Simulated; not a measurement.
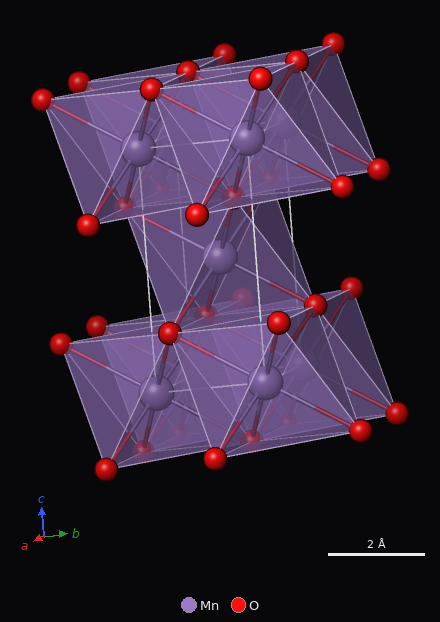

Fig. 1: The starting structure (polyhedral view of the reduced cell, seen slightly off an axis; polyhedra are completed across the faces of the cell).

# MnO: geometry relaxation (part 1 of 2)

System: MnO (Fm-3m, 4 atoms in the cell).
Method: DFT PBE+U, scalar-relativistic, plane waves, PAW, Ueff = 3.9 eV on Mn d, spin-polarised.

The structure derives from an entry of the Crystallography Open Database. Figures and captions count atoms from 1; the log counts them from 0 in places.

What the program printed:
```
Warning: checkpoint.read: spin seed differs: saved db46e06461ac…, current b0d495b21f16…; the loaded state replaces the seed-built initial guess (but the starting_ns of a DFT+U solve that opens without the state's occupation matrices), so the run may converge into the producing seed's basin, or, where the symmetry group that follows from this deck's starting moments and starting_ns does not hold the saved magnetisation, lose that magnetisation at its first build. Where atoms have moved since the state was saved, this difference can also decide whether moments are moved with them. A self-consistent run of this deck without the state starts from its starting moments and, under a DFT+U term, its starting_ns
Mn: projections on atomic orbitals take those of the free atom [Ne] 3s2 3p6 3d5 4s2, of charge +0.00 (hamiltonian.pseudopotentials.projection_atoms); the dataset's partial waves leave at most 9.0e-7 of an orbital's norm unspanned inside its sphere
O: projections on atomic orbitals take those of the free atom [He] 2s2 2p4, of charge +0.00 (hamiltonian.pseudopotentials.projection_atoms); the dataset's partial waves leave at most 1.9e-8 of an orbital's norm unspanned inside its sphere
Engine: dft, x86_64-unknown-linux-gnu
Pseudopotentials: kind: paw
Pseudopotential: Mn, paw, valence charge 15, recommended cutoff 420 eV (normal), Mn.paw
Pseudopotential: O, paw, valence charge 6, recommended cutoff 420 eV (normal), O.paw
Functional definition: PBE
  parameter kappa = 0.804
  parameter beta = 0.06672455060314922
  exchange = pbe_x(kappa = kappa, mu = beta*pi^2/3)
  correlation = pbe_c(beta = beta)
Crystal: 4 atoms, lattice volume = 46.569 Å³
Basis set: ecut = 420 eV, 923 PW (Γ), exchange–correlation on 48×48×80 points (8 copies of the dense FFT grid, shifted against one another)
Bands: 31, of which v1, the nominal top of the filled ones, is band 21 counted from 1 (20 counted from 0)
Symmetry: 12 space group operations
Space group: R-3m (ITA 166), of the structure as read, at distance tolerance 3.6e-5 Å
Magnetic group: BNS 166.102 (UNI 1332), of the structure as read, at distance tolerance 3.6e-5 Å
k-points: 189 of 1728
Non-local potential: Mn, projectors of the file, l = 0: 3, l = 1: 2, l = 2: 3, l = 3: 1
Non-local potential: O, projectors of the file, l = 0: 2, l = 1: 2, l = 2: 1
PAW form: soft (Blöchl's): semilocal exchange-correlation on the pseudo side does not see the compensation charge
PAW one-centre angular grid: Mn, 590 points (default); XC on 64 Gauss nodes
PAW one-centre angular grid: O, 110 points (default); XC on 64 Gauss nodes
Initial density: read from a saved state, or passed on in memory by an earlier SCF of this step, an earlier step, the calling program or the single point that the run made first
Starting moments: Σ|m| = 9.44 μB on 2 of 4 sites; this step starts from the density that it was given
Initial wavefunctions: pseudopotential atomic-orbital guess
Functional: x = pbe(κ = 0.804, μ = 0.2195149727645171), c = pbe(β = 0.06672455060314922)
the translation (0.5, 0, 0.5) carries every atom to within crystal.symmetry.tolerance of an atom of its element with the starting moment reversed, but both spin channels are solved: the run starts from a saved state that isn't shown to keep it, or this solve from the single point that its walk made first
iter 1 solved again at ethr=2.54e-9 eV; its pass at ethr=3.10e-3 eV (dr2=1.07e-6 eV) is discarded
SCF iter   1: F=—  HF=-8931.254351 eV  |F-HF|=—  |Δ(HF+E_count)|=         —  Δρ=6.41e-6 (↑6.41e-6 ↓6.41e-6)  dr2=2.25e-8  dr2_m=5.04e-9  M=0.000 μB ∫|m|=9.519 μB  β_m=0.30  ethr=2.54e-9  ⟨swp⟩=3.2  Hψ=75334  notcnv=0
preconditioner: auto → none  [insulator: Δε(μ)=1.537 eV  Ē_g=12.363 eV  σ=0.050 eV  W_gap=1.00  n_scr=16 (ndim 8)  ℏωp=27.7 eV  f_vac=0.000  D(μ)=0.00/eV (n_scr^D=0)  ε∞_Penn≈6.0]
SCF iter   2: F=-8931.254351 eV  HF=-8931.254351 eV  |F-HF|=3.26e-9  |Δ(HF+E_count)|=  5.42e-10  Δρ=3.77e-6 (↑3.77e-6 ↓3.77e-6)  dr2=7.39e-9  dr2_m=1.79e-9  M=0.000 μB ∫|m|=9.519 μB  ethr=5.35e-11  ⟨swp⟩=4.6  Hψ=35057  notcnv=0
SCF 1 converged in 2 iterations: F = -8931.254351 eV  dr2 = 7.39e-9
  greatest PAW one-centre occupation: 1.004 electrons in one spin orbital (limit 2), on the Mn atom at site 2 (counted from 0), in its partial waves of l = 1
relax step   1: F+E_penalty+E_count = -8931.25435127 eV  Δ(F+E_penalty+E_count) = +0.000e0 eV  max|allowed force component| = 1.944e-9 eV/Å  Δτ_max = 0.0000 Å  P = -1.986 GPa  Ω = 46.569 Å³  fix = [volume]  reactions: volume -1.986 GPa  (2 SCF iters, dr2 threshold 1.00e-7 eV, accepted)
Basis set: ecut = 420 eV, 911 PW (Γ), exchange–correlation on 48×48×80 points (8 copies of the dense FFT grid, shifted against one another)
Initial density: handed on by an earlier stage of this run
Initial wavefunctions: those handed on with the density
the translation (0.5, 0, 0.5) carries every atom to within crystal.symmetry.tolerance of an atom of its element with the starting moment reversed, but both spin channels are solved: the run starts from a saved state that isn't shown to keep it, or this solve from the single point that its walk made first
iter 1 solved again at ethr=1.18e-6 eV; its pass at ethr=3.10e-3 eV (dr2=4.97e-4 eV) is discarded
SCF iter   1: F=—  HF=-8931.256792 eV  |F-HF|=—  |Δ(HF+E_count)|=         —  Δρ=1.14e-3 (↑1.14e-3 ↓1.14e-3)  dr2=5.18e-4  dr2_m=2.13e-4  M=0.000 μB ∫|m|=9.513 μB  β_m=0.30  ethr=1.18e-6  ⟨swp⟩=2.0  Hψ=65236  notcnv=0
preconditioner: auto → none  [insulator: Δε(μ)=1.533 eV  Ē_g=12.357 eV  σ=0.050 eV  W_gap=1.00  n_scr=16 (ndim 8)  ℏωp=27.7 eV  f_vac=0.000  D(μ)=0.00/eV (n_scr^D=0)  ε∞_Penn≈6.0]
SCF iter   2: F=—  HF=-8931.257193 eV  |F-HF|=—  |Δ(HF+E_count)|=   4.01e-4  Δρ=7.90e-4 (↑7.90e-4 ↓7.90e-4)  dr2=2.35e-4  dr2_m=1.13e-4  M=0.000 μB ∫|m|=9.513 μB  β_m=0.63  ethr=1.18e-6  ⟨swp⟩=1.0  Hψ=11718  notcnv=0
SCF iter   3: F=—  HF=-8931.257699 eV  |F-HF|=—  |Δ(HF+E_count)|=   5.06e-4  Δρ=1.19e-4 (↑1.19e-4 ↓1.19e-4)  dr2=8.43e-6  dr2_m=2.55e-6  M=0.000 μB ∫|m|=9.514 μB  β_m=0.59  ethr=5.59e-7  ⟨swp⟩=2.0  Hψ=19670  notcnv=0
SCF iter   4: F=—  HF=-8931.257704 eV  |F-HF|=—  |Δ(HF+E_count)|=   5.09e-6  Δρ=6.12e-5 (↑6.12e-5 ↓6.12e-5)  dr2=3.07e-6  dr2_m=4.41e-7  M=0.000 μB ∫|m|=9.514 μB  β_m=0.60  ethr=2.01e-8  ⟨swp⟩=2.0  Hψ=18764  notcnv=0
SCF iter   5: F=—  HF=-8931.257705 eV  |F-HF|=—  |Δ(HF+E_count)|=   1.18e-6  Δρ=3.09e-5 (↑3.09e-5 ↓3.09e-5)  dr2=1.01e-6  dr2_m=7.96e-8  M=0.000 μB ∫|m|=9.514 μB  β_m=0.52  ethr=7.32e-9  ⟨swp⟩=2.0  Hψ=16632  notcnv=0
SCF iter   6: F=-8931.257705 eV  HF=-8931.257705 eV  |F-HF|=3.14e-8  |Δ(HF+E_count)|=   8.63e-8  Δρ=8.55e-6 (↑8.55e-6 ↓8.55e-6)  dr2=7.78e-8  dr2_m=8.58e-9  M=0.000 μB ∫|m|=9.514 μB  ethr=9.52e-10  ⟨swp⟩=5.0  Hψ=47597  notcnv=0
SCF 2 converged in 6 iterations: F = -8931.257705 eV  dr2 = 7.78e-8
relax step   2: F+E_penalty+E_count = -8931.25770533 eV  Δ(F+E_penalty+E_count) = -3.354e-3 eV  max|allowed force component| = 2.606e-9 eV/Å  Δτ_max = 0.0000 Å  P = -2.151 GPa  Ω = 46.569 Å³  energy of the carried Pulay correction = +9.788e-6 eV  fix = [volume]  reactions: volume -2.151 GPa  (6 SCF iters, dr2 threshold 4.00e-7 eV, accepted)
the translation (0.5, 0, 0.5) carries every atom to within crystal.symmetry.tolerance of an atom of its element with the starting moment reversed, but both spin channels are solved: the run starts from a saved state that isn't shown to keep it, or this solve from the single point that its walk made first
iter 1 solved again at ethr=7.13e-8 eV; its pass at ethr=3.10e-3 eV (dr2=2.99e-5 eV) is discarded
SCF iter   1: F=—  HF=-8931.258604 eV  |F-HF|=—  |Δ(HF+E_count)|=         —  Δρ=3.65e-4 (↑3.65e-4 ↓3.65e-4)  dr2=5.54e-5  dr2_m=2.16e-5  M=0.000 μB ∫|m|=9.516 μB  β_m=0.30  ethr=7.13e-8  ⟨swp⟩=3.0  Hψ=62239  notcnv=0
preconditioner: auto → none  [insulator: Δε(μ)=1.540 eV  Ē_g=12.360 eV  σ=0.050 eV  W_gap=1.00  n_scr=16 (ndim 8)  ℏωp=27.7 eV  f_vac=0.000  D(μ)=0.00/eV (n_scr^D=0)  ε∞_Penn≈6.0]
SCF iter   2: F=—  HF=-8931.258644 eV  |F-HF|=—  |Δ(HF+E_count)|=   3.93e-5  Δρ=2.52e-4 (↑2.52e-4 ↓2.52e-4)  dr2=2.43e-5  dr2_m=1.15e-5  M=0.000 μB ∫|m|=9.516 μB  β_m=0.61  ethr=7.13e-8  ⟨swp⟩=2.1  Hψ=16623  notcnv=0
SCF iter   3: F=—  HF=-8931.258695 eV  |F-HF|=—  |Δ(HF+E_count)|=   5.11e-5  Δρ=4.55e-5 (↑4.55e-5 ↓4.55e-5)  dr2=1.48e-6  dr2_m=3.27e-7  M=0.000 μB ∫|m|=9.516 μB  β_m=0.56  ethr=5.79e-8  ⟨swp⟩=2.1  Hψ=19223  notcnv=0
SCF iter   4: F=-8931.258695 eV  HF=-8931.258695 eV  |F-HF|=1.18e-8  |Δ(HF+E_count)|=   6.39e-7  Δρ=1.90e-5 (↑1.90e-5 ↓1.90e-5)  dr2=2.49e-7  dr2_m=4.89e-8  M=0.000 μB ∫|m|=9.516 μB  ethr=9.52e-10  ⟨swp⟩=5.1  Hψ=48392  notcnv=0
SCF 3 converged in 4 iterations: F = -8931.258695 eV  dr2 = 2.49e-7
relax step   3: F+E_penalty+E_count = -8931.25869528 eV  Δ(F+E_penalty+E_count) = -9.899e-4 eV  max|allowed force component| = 2.028e-9 eV/Å  Δτ_max = 0.0000 Å  P = -2.088 GPa  Ω = 46.569 Å³  energy of the carried Pulay correction = +6.651e-6 eV  fix = [volume]  reactions: volume -2.088 GPa  (4 SCF iters, dr2 threshold 4.00e-7 eV, accepted)
Initial wavefunctions: pseudopotential atomic-orbital guess (no wavefunctions were taken with the density)
the translation (0.5, 0, 0.5) carries every atom to within crystal.symmetry.tolerance of an atom of its element with the starting moment reversed, but both spin channels are solved: the run starts from a saved state that isn't shown to keep it, or this solve from the single point that its walk made first
iter 1 solved again at ethr=3.02e-9 eV; its pass at ethr=3.10e-3 eV (dr2=1.27e-6 eV) is discarded
SCF iter   1: F=—  HF=-8931.258899 eV  |F-HF|=—  |Δ(HF+E_count)|=         —  Δρ=5.08e-5 (↑5.08e-5 ↓5.08e-5)  dr2=7.51e-7  dr2_m=6.87e-8  M=0.000 μB ∫|m|=9.516 μB  β_m=0.30  ethr=3.02e-9  ⟨swp⟩=3.1  Hψ=75151  notcnv=0
preconditioner: auto → none  [insulator: Δε(μ)=1.539 eV  Ē_g=12.359 eV  σ=0.050 eV  W_gap=1.00  n_scr=16 (ndim 8)  ℏωp=27.7 eV  f_vac=0.000  D(μ)=0.00/eV (n_scr^D=0)  ε∞_Penn≈6.0]
SCF iter   2: F=—  HF=-8931.258900 eV  |F-HF|=—  |Δ(HF+E_count)|=   9.71e-7  Δρ=3.45e-5 (↑3.45e-5 ↓3.45e-5)  dr2=2.72e-7  dr2_m=3.51e-8  M=0.000 μB ∫|m|=9.516 μB  β_m=0.47  ethr=1.79e-9  ⟨swp⟩=1.1  Hψ=11766  notcnv=0
SCF iter   3: F=—  HF=-8931.258901 eV  |F-HF|=—  |Δ(HF+E_count)|=   9.30e-7  Δρ=1.39e-5 (↑1.39e-5 ↓1.39e-5)  dr2=1.20e-7  dr2_m=6.75e-9  M=0.000 μB ∫|m|=9.516 μB  β_m=0.43  ethr=6.48e-10  ⟨swp⟩=2.0  Hψ=16632  notcnv=0
SCF iter   4: F=—  HF=-8931.258901 eV  |F-HF|=—  |Δ(HF+E_count)|=   1.24e-7  Δρ=1.59e-6 (↑1.59e-6 ↓1.59e-6)  dr2=6.61e-10  dr2_m=3.80e-10  M=0.000 μB ∫|m|=9.516 μB  β_m=0.71  ethr=2.86e-10  ⟨swp⟩=2.0  Hψ=16632  notcnv=0
SCF iter   5: F=-8931.258901 eV  HF=-8931.258901 eV  |F-HF|=2.36e-11  |Δ(HF+E_count)|=   3.87e-9  Δρ=1.66e-7 (↑1.66e-7 ↓1.66e-7)  dr2=9.20e-12  dr2_m=8.19e-12  M=0.000 μB ∫|m|=9.516 μB  ethr=1.00e-12  ⟨swp⟩=4.0  Hψ=36849  notcnv=0
SCF 4 converged in 5 iterations: F = -8931.258901 eV  dr2 = 9.20e-12
  greatest PAW one-centre occupation: 1.004 electrons in one spin orbital (limit 2), on the Mn atom at site 0 (counted from 0), in its partial waves of l = 1
relax step   4: F+E_penalty+E_count = -8931.25890095 eV  Δ(F+E_penalty+E_count) = -2.057e-4 eV  max|allowed force component| = 8.851e-9 eV/Å  Δτ_max = 0.0000 Å  P = -2.085 GPa  Ω = 46.569 Å³  fix = [volume]  reactions: volume -2.085 GPa  stress off target by 6.28e-2 GPa on what of the cell is left free  SCF on the basis re-selected at this cell (its energy is not comparable with the rows above)  (5 SCF iters)
```

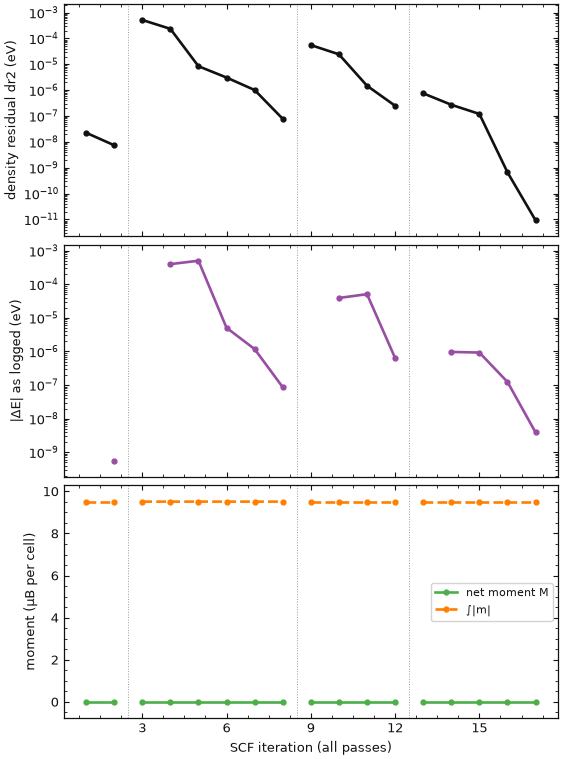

Fig. 2: Convergence of the self-consistent field: density residual dr2, size of the energy change and magnetic moment against the SCF iteration. The dotted lines part the SCF passes of the relaxation: geometry steps, rejected trials and re-solves on a re-selected basis. The passes take 2, 6, 4 and 5 iterations. The net moment stays at 0.0 μB per cell.

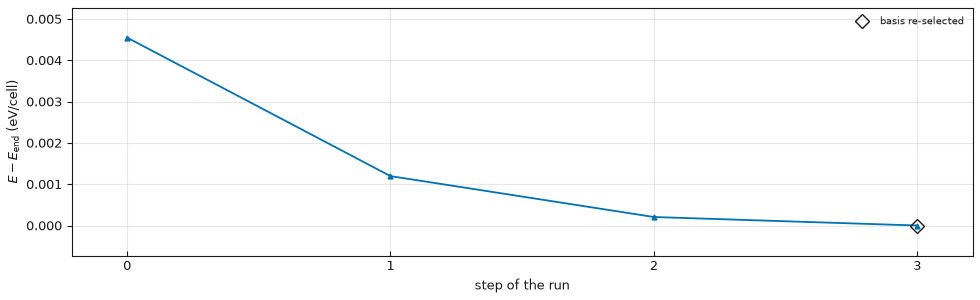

Fig. 3: Progress of the relaxation, step by step (the first geometry is step 0 here and step 1 in the log).

The PBE+U fixed-volume relaxation behind this (4 atoms in its input) needed 86 s of wall time on 2 threads of Intel Xeon Platinum 8375C (Ice Lake). Launch command: `dft run input.yaml --threads 2 --pin off --max-ram 5120MiB --backend cpu --events-out ev --progress --plain --runs-dir out`. The host was shared, so the time is rough. The program was a development build.
